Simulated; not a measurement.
# Where V_Li-P_O puts its levels in the gap of Li5SbO5 (C2/m), part 2 of 2

Aim: at which Fermi levels does V_Li-P_O in Li5SbO5 (C2/m) change its charge? The model is a cell of 44 host atoms with 1 site emptied and P put on another atom's site.

Place-levels on PBEsol runs: charge-transition levels and formation energies with image-charge correction and potential alignment at the atomic sites.

So far. Step 3 (place-levels, PBEsol): Under PBEsol the gap is 3.15 eV, (+1/0) 2.93, (0/−1) 2.20, (−1/−2) 2.16, (−2/−3) 3.20 (outside the gap) (with band filling) eV; the steps are inverted, so the lowest state changes at (+1/−2) 2.43 eV.

### Step 4. place-levels, r2SCAN

Level of this step: place-levels on r2SCAN runs: charge-transition levels and formation energies with image-charge correction and potential alignment at the atomic sites.

r2SCAN on the same structure is run to see how far the result rests on the functional, though not on the errors that semilocal functionals share; the sampling changes too, to the zone centre alone, so differences hold both changes.

File qm3_M1.r2scan/input.yaml:

```yaml
crystal:
  checkpoint: "../qm3_M1.relax.run"
  host: checkpoint
total_charge: -3
basis:
  ecutwfc: 500
  xc_grid: 2
hamiltonian:
  xc: r2scan
kpoints:
  mp_grid: { grid: [1, 1, 1] }
magnetization:
  spin_polarized: true
  initial_magnetization: 1
  spin_locking: { lock_magnetization: hard }
scf:
  occupations: { method: fermi_dirac, width: 0.01 }
  max_iter: 100
output:
  forces: true
  eigenvalues: true
  charged_corrections:
    epsilon: [3.28, 3.42, 3.24]
    static_epsilon: [[14.06, 0.0, 0.71], [0.0, 11.71, 0.0], [0.71, 0.0, 10.3]]
    defect_position: [0.26258, 0.478611, 0.23742]
checkpoint:
  write: "../qm3_M1.r2scan.run"
  compress: false
  write_wavefunctions: false
  write_every: 100000
```

Elapsed: 41 s, on 2 threads of Arm Neoverse V1, shared host; peak memory 1.1 GiB.

File levels.r2scan.yaml:

```yaml
host:
  run: host.r2scan.run
states: [qm3_M1.r2scan.run, qm2.r2scan.run, qm2_M2.r2scan.run, qm1_M1.r2scan.run, q0.r2scan.run, q0_M2.r2scan.run, qp1_M1.r2scan.run]
geometry_from:
  qm3_M1.r2scan.run: qm3_M1.relax.run
  qm2.r2scan.run: qm2.relax.run
  qm2_M2.r2scan.run: qm2_M2.relax.run
  qm1_M1.r2scan.run: qm1_M1.relax.run
  q0.r2scan.run: q0.relax_smeared.run
  q0_M2.r2scan.run: q0_M2.relax.run
  qp1_M1.r2scan.run: qp1_M1.relax.run
  host.r2scan.run: host.relax.run
chemical_potentials:
  Li:
    energy: -205.1324
    dataset: "<sha256 of the dataset>"
  O:
    energy: -565.983079
    dataset: "<sha256 of the dataset>"
  P:
    energy: -759.163824
    dataset: <sha256 of the dataset>
```

On the command line:

```sh
dft place-levels levels.r2scan.yaml -- --threads 2 --pin off --max-ram 3768MiB
```

Numbers of over 12 decimals in the logs are rounded to 6 here.

Log:

```text
[...]
formation energy of charge +1: +5.946 eV with the Fermi level at the valence edge
formation energy of charge 0: +9.114 eV with the Fermi level at the valence edge
formation energy of charge -1: +11.650 eV with the Fermi level at the valence edge
formation energy of charge -2: +14.090 eV with the Fermi level at the valence edge
formation energy of charge -3: +18.105 eV with the Fermi level at the valence edge
  edges by r2scan, gap 3.795 eV; the host is sampled to repeats of 7.06 Å
[... the lines on each state left out ...]
```

It took 0.41 s on 2 threads.

Under r2SCAN the gap is 3.79 eV, (+1/0) 3.17, (0/−1) 2.54, (−1/−2) 2.44, (−2/−3) 4.01 (outside the gap) (with band filling) eV; the steps are inverted, so the lowest state changes at (+1/−2) 2.71 eV; the stage before (PBEsol, at other k-points) gave a gap of 3.15 eV and levels within 0.82 eV of these.

### Step 5. place-levels, LDA

LDA on the same structure is run to see how far the result rests on the functional, though not on the errors that semilocal functionals share.

qm3_M1.lda/input.yaml, as its differences from qm3_M1.r2scan/input.yaml of step 4:

```diff
@@ -5,6 +5,6 @@
 basis:
-  ecutwfc: 500
+  ecutwfc: 420
   xc_grid: 2
 hamiltonian:
-  xc: r2scan
+  xc: lda
 kpoints:
@@ -25,4 +25,7 @@
     defect_position: [0.26258, 0.478611, 0.23742]
+  eigenstates: { localisation: true }
+  populations: true
+  efg: {}
 checkpoint:
-  write: "../qm3_M1.r2scan.run"
+  write: "../qm3_M1.lda.run"
   compress: false
```

Wall time 23 s (2 threads); peak memory 0.82 GiB; 43 s of CPU time.

File levels.lda.yaml:

```yaml
host:
  run: host.lda.run
states: [qm3_M1.lda.run, qm2.lda.run, qm2_M2.lda.run, qm1_M1.lda.run, q0.lda.run, q0_M2.lda.run, qp1_M1.lda.run]
geometry_from:
  qm3_M1.lda.run: qm3_M1.relax.run
  qm2.lda.run: qm2.relax.run
  qm2_M2.lda.run: qm2_M2.relax.run
  qm1_M1.lda.run: qm1_M1.relax.run
  q0.lda.run: q0.relax_smeared.run
  q0_M2.lda.run: q0_M2.relax.run
  qp1_M1.lda.run: qp1_M1.relax.run
  host.lda.run: host.relax.run
chemical_potentials:
  Li:
    energy: -201.638948
    dataset: "<sha256 of the dataset>"
  O:
    energy: -552.351713
    dataset: "<sha256 of the dataset>"
  P:
    energy: -725.958304
    dataset: <sha256 of the dataset>
```

On the command line:

```sh
dft place-levels levels.lda.yaml -- --threads 2 --pin off --max-ram 3768MiB
```

Log:

```text
[...]
formation energy of charge +1: +5.581 eV with the Fermi level at the valence edge
formation energy of charge 0: +8.599 eV with the Fermi level at the valence edge
formation energy of charge -1: +11.355 eV with the Fermi level at the valence edge
formation energy of charge -2: +13.448 eV with the Fermi level at the valence edge
formation energy of charge -3: +16.670 eV with the Fermi level at the valence edge
  edges by lda, gap 3.093 eV; the host is sampled to repeats of 7.06 Å
[... the lines on each state left out ...]
```

Run time: 0.41 s. Hardware: 2 threads.

Under LDA the gap is 3.09 eV, (+1/0) 3.02, (0/−1) 2.76, (−1/−2) 2.09, (−2/−3) 3.22 (outside the gap) (with band filling) eV; the steps are inverted, so the lowest state changes at (+1/−2) 2.62 eV; the stage before (r2SCAN) gave a gap of 3.79 eV and levels within 0.79 eV of these.

### Step 6. Cost and result

Levels between neighbouring charges, in eV above each run's own valence top:

```
                                                gap (eV)  (+1/0)  (0/−1)  (−1/−2)  (−2/−3)  CPU time a state at this stage (restarts are quicker than cold starts)
                    PBEsol, 2×2×2 shifted mesh      3.15    2.93    2.20     2.16     3.20                                                                 2.9 min
r2SCAN on PBEsol structures, zone centre alone      3.79    3.17    2.54     2.44     4.01                                                                    64 s
   LDA on PBEsol structures, zone centre alone      3.09    3.02    2.76     2.09     3.22                                                                    35 s
```

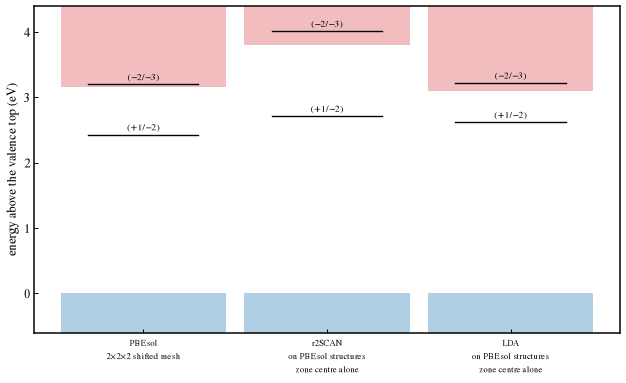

Levels between stable charges at each rung, each against its own band edges (shaded).

### Step 7. Outcome

| Quantity | Value |
| --- | --- |
| gap of the host | 3.15 eV (PBEsol) |
| level (plus 1/0) | 2.93 eV above the valence top, not a change between lowest states |
| level (0/minus 1) | 2.20 eV above the valence top, not a change between lowest states |
| level (minus 1/minus 2) | 2.16 eV above the valence top, not a change between lowest states |
| level (minus 2/minus 3) | 3.20 eV above the valence top, past the conduction bottom (4.39 eV above the valence top without the band-filling term) |
| level (plus 1/minus 2) | 2.43 eV above the valence top |
| lowest of the charges placed, just above the valence top (0.02 eV) | +1 |
| lowest of the charges placed, just below the conduction bottom (0.02 eV) | −2 |
| lowest formation energy at mid-gap of the charges run, elemental references | 7.34 eV |

In words: Of the charges placed (−3, −2, −1, 0 and +1), the lowest changes at 2.43 eV (+1/−2) above the valence top, in a gap of 3.15 eV. (+1/−2) passes over charge −1 and 0, which lies 0.27 and 0.50 eV above the two there; a lower structure or spin state of it, if missed, would change that. Charges above +1 were not placed, so these runs say nothing of levels that involve them. States placed: +1 at 1 μB; 0 at 0 μB and 2 μB; −1 at 1 μB; −2 at 0 μB and 2 μB; −3 at 1 μB. Other spin states or structures, where not listed, weren't placed. The program finds carriers beyond a band edge of the host and adds a band-filling term at charge −3 (-1.19 eV); steps to such a charge show no bound level, and a defect level inside a band would be read the same way. P is taken at its element; compounds, which aren't counted here, bound the chemical potentials and would shift these formation energies. The program doubts the alignment of potentials for at least one state, a sign that the cell is small. What this leaves open: the images are only 7.1 Å apart; PBEsol makes the gap too small and tends to spread out bound carriers; where a gas molecule sets a chemical potential or the host's formation energy, its binding is uncorrected; spin–orbit coupling, which can matter with heavy atoms, is left out; force components of up to 0.51 eV/Å remain in a run at the final settings.

[Logs are printed without paths, hosts, clocks, repeated set-up lines and the standing remarks that a program may print on its own settings, such as how far it seeks lower states.]

[Hosts, paths, dates, database ids (printed as entryN), source tags and the programs' standing remarks are cut or masked in the printed files.]

[Where a table of states has a column of steps, it counts the stored structures, which are thinned; the runs took as many ionic steps or more.]

[A defect's name tells the site on which it was built; relaxed atoms can leave that site.]

[For some hosts the program warned that the k-mesh of the response run may be too coarse for force constants and the static dielectric constant; such warnings are not shown here.]
